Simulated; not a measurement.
# How the atoms sit in In

In in the tetragonal space group I4/mmm; a = 3.172 Å and c = 5.079 Å. The picture shows the structure after relaxing cell and atoms with PBEsol.

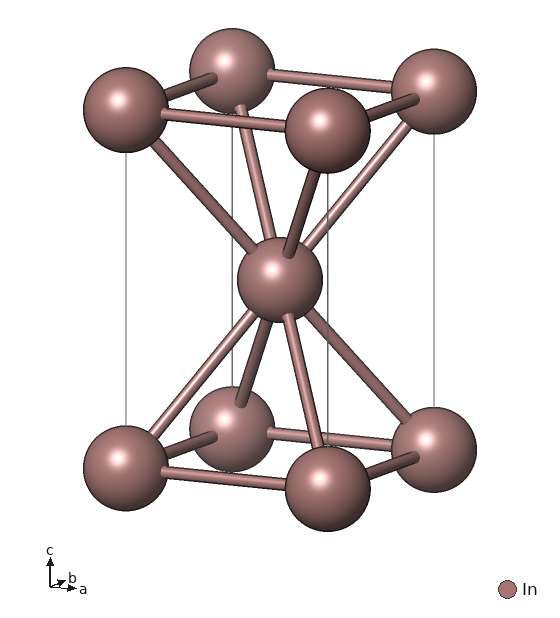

Around each In lie twelve In, at the corners of a distorted cuboctahedron, four at 3.17 Å and eight at 3.39 Å.

The conventional cell holds 2 formula units in 51.1 Å³, which makes a density of 7.46 g/cm³.

Cost of the run (cell relaxation, PBEsol, In, 1 atom, k-mesh 20×20×20, cutoff 420 eV): 27 s of wall time on 4 threads of Arm Neoverse V1, shared host.
